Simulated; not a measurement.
Single-point calculation of CH5GaS (charge +4)

The run: single-point calculation of CH5GaS, charge +4. Method and program: RKS BLYP-d4/def2-mTZVPP.

Some settings of this run were made unusual or wrong on purpose. The geometry comes from this level: PBE0-D4/def2-TZVP. Figures and captions count atoms from 1; the log counts them from 0 in places.

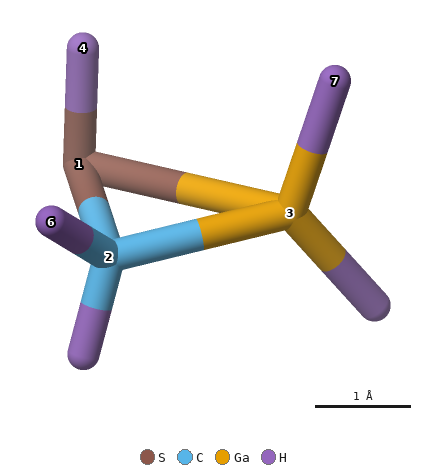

Fig. 1: The structure as given in the input (stick view, seen on its broad side; atoms are numbered from 1 in the order of the input). Sticks mark near contacts. Bond lengths as drawn: C–Ga 1.97 Å, C–H 1.09 Å, C–S 1.84 Å, Ga–H 1.56 to 1.57 Å, Ga–S 2.62 Å and H–S 1.34 Å.

The input
```yaml
crystal:
  periodic: [false, false, false]
  atoms:
    - {symbol: S, position_ang: [-1.384926, 0.593091, 0.562013]}
    - {symbol: C, position_ang: [0.379277, 0.868400, 0.111825]}
    - {symbol: Ga, position_ang: [0.523683, -1.093262, -0.053031]}
    - {symbol: H, position_ang: [-1.850265, 0.404559, -0.683861]}
    - {symbol: H, position_ang: [0.841960, 1.304964, 0.995067]}
    - {symbol: H, position_ang: [0.458149, 1.549743, -0.730403]}
    - {symbol: H, position_ang: [0.085142, -1.725840, -1.416669]}
    - {symbol: H, position_ang: [0.946990, -1.901646, 1.215059]}
basis:
  gaussian: {orbitals: def2-mTZVPP}
total_charge: 4
hamiltonian: {xc: {name: BLYP}, dispersion: d4}
accuracy: high
output: {forces: true}
```

Run on 2 threads of Arm Neoverse V2, 23 GiB of memory available, shared host.

Launched with:
```bash
dft run in.yaml --threads 2 --pin off --events-out ev --progress --plain --max-ram 4352MiB
```

The program's output
```
Functional definition: BLYP
  name "BLYP"
  cite "Becke, Phys. Rev. A 38, 3098 (1988) doi:10.1103/PhysRevA.38.3098"
  cite "Lee, Yang & Parr, Phys. Rev. B 37, 785 (1988) doi:10.1103/PhysRevB.37.785"
  parameter beta = 0.0042
  parameter a = 0.04918
  parameter b = 0.132
  parameter c = 0.2533
  parameter d = 0.349
  exchange = b88_x(beta = beta)
  correlation = lyp_c(a = a, b = b, c = c, d = d)
2232 factors; integrals over basis functions are off by at most 4.6e-9 eV
mean field evaluation 1: about -64173.8769 eV, gradient 1.6e2 eV
mean field evaluation 2: about -63701.6199 eV, gradient 2.8e2 eV
mean field evaluation 4: about -64193.8596 eV, gradient 1.1e2 eV
mean field evaluation 8: about -64254.3170 eV, gradient 1.6e1 eV
mean field evaluation 16: about -64256.2257 eV, gradient 1.8e0 eV
mean field evaluation 32: about -64256.1523 eV, gradient 2.0e0 eV
mean field -64256.26295390 eV, -2361.3741090965 hartree, gradient 5.9e-8 eV, S^2 0.000000; 3 other end points of the search recorded, 0 dependent functions left out
the calculation of the forces begins
reference -64256.26300463 eV, -2361.3741109609 hartree; 27, 27 occupied and 80, 80 virtual orbitals, 2232 factors
Total energy: -64256.47845515 eV, -2361.3820286215 hartree
Atom 0 at    -1.384926     0.593091     0.562013 Å, force     0.148904     2.419532     1.319619 eV/Å
Atom 1 at     0.379277     0.868400     0.111825 Å, force    -5.478565     1.329855     1.721020 eV/Å
Atom 2 at     0.523683    -1.093262    -0.053031 Å, force     2.870709    -0.417716    -0.087056 eV/Å
Atom 3 at    -1.850265     0.404559    -0.683861 Å, force    -1.335899     0.362901    -1.665955 eV/Å
Atom 4 at     0.841960     1.304964     0.995067 Å, force     2.362928     0.372061     1.811086 eV/Å
Atom 5 at     0.458149     1.549743    -0.730403 Å, force     0.647518     1.304443    -2.582042 eV/Å
Atom 6 at     0.085142    -1.725840    -1.416669 Å, force    -0.438044    -2.416156    -2.903013 eV/Å
Atom 7 at     0.946990    -1.901646     1.215059 Å, force     1.222449    -2.954919     2.386341 eV/Å
Dipole moment:    -0.255725     0.376220    -0.206488 e Å
```

Outcome

```tsv
quantity	value
outcome	converged
total energy	−64256.4785 eV
mean-field energy	−64256.2630 eV
dispersion energy	−0.2155 eV
SCF solution under orbital rotations	stable
largest force (length of the vector)	5.894 eV/Å
wall time	9 s (CPU time 17 s)
peak memory	0.31 GiB
```

A setting was made wrong on purpose: charge. The program still converged, but the numbers can't be taken as results for the intended system.
